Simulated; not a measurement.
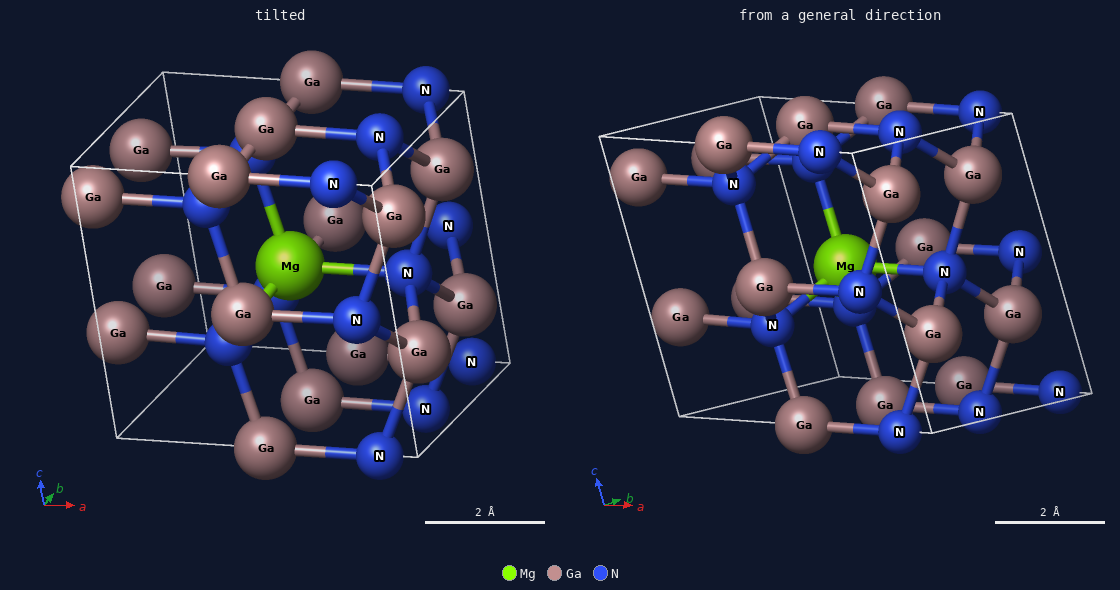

Ball-and-stick representation of a periodic structure, projected slightly off an axis and from a general direction. Lines trace the edges of the supercell. The host is GaN, in a cell of 16 sites, and the cell carries a charge of -1.

Q: Where does the cell differ from the host, and how?

A: Magnesium on a gallium site (a substitutional impurity). It is bonded to four N in a tetrahedral arrangement at about 2.0 Å.

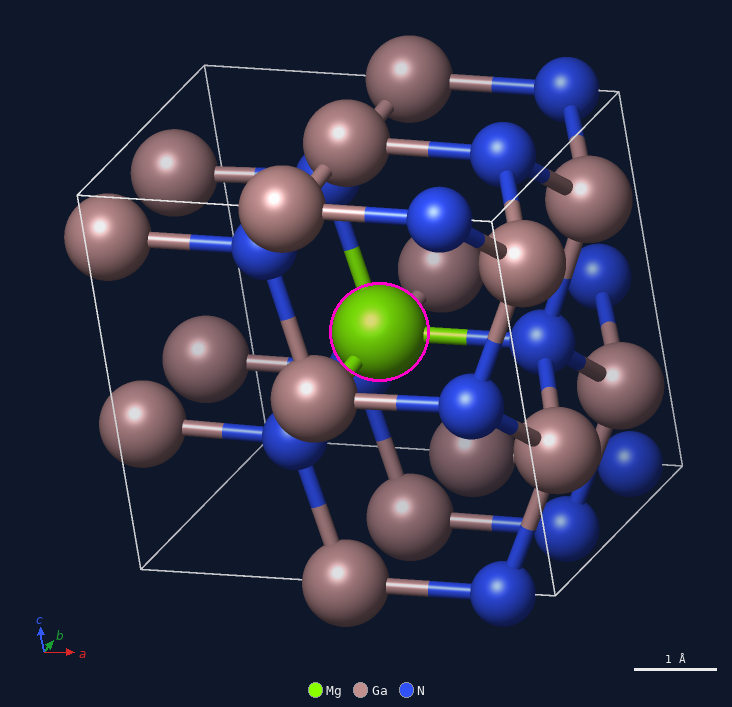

The same cell with a ring at the defect's site.

The atoms were relaxed in the host's cell with DFT PBE, scalar-relativistic, plane waves, PAW.

Timing: the PBE relaxation behind this (16 atoms in its input) took 50 s of wall time on 4 threads of AMD EPYC (Zen 3), with a peak memory of 0.77 GiB. The machine was shared, and the program was a development build.
